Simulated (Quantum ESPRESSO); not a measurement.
# Counting the atoms in a cell of MgSiP₂

MgSiP₂ (space group I4̄2d, No. 122), a = 5.748 Å and c = 10.257 Å. Cell and atoms were relaxed with PBE in Quantum ESPRESSO.

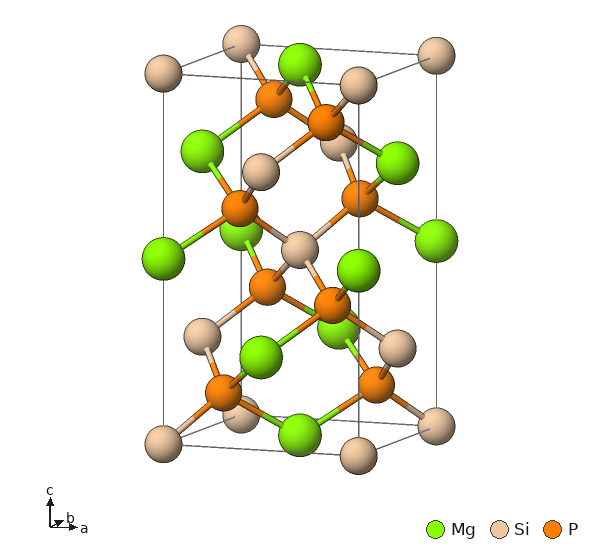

An atom on a face belongs half to this cell, one on an edge a quarter and one at a corner an eighth, since the neighbouring cells share it. That gives:

```
element        place  drawn  share of each  atoms
     Mg   on an edge      4            1/4      1
     Mg    on a face      6            1/2      3
     Si  at a corner      8            1/8      1
     Si    on a face      4            1/2      2
     Si       inside      1              1      1
      P       inside      8              1      8
```

So the cell holds 4 Mg, 4 Si and 8 P, which is four formula units of MgSiP₂.

Its volume is 338.93 Å³ and the atoms in it weigh 457.35 u, so the density is 457.35 × 1.6605 / 338.93 = 2.24 g/cm³.

The run (Quantum ESPRESSO's pw.x, cell relaxation, PBE, MgSiP2, 8 atoms, k-mesh 6×6×6, cutoff 884.4 eV) took 10 min on 4 MPI ranks of Arm Neoverse V2, shared host.

[This study's Quantum ESPRESSO runs used version 7.5.]
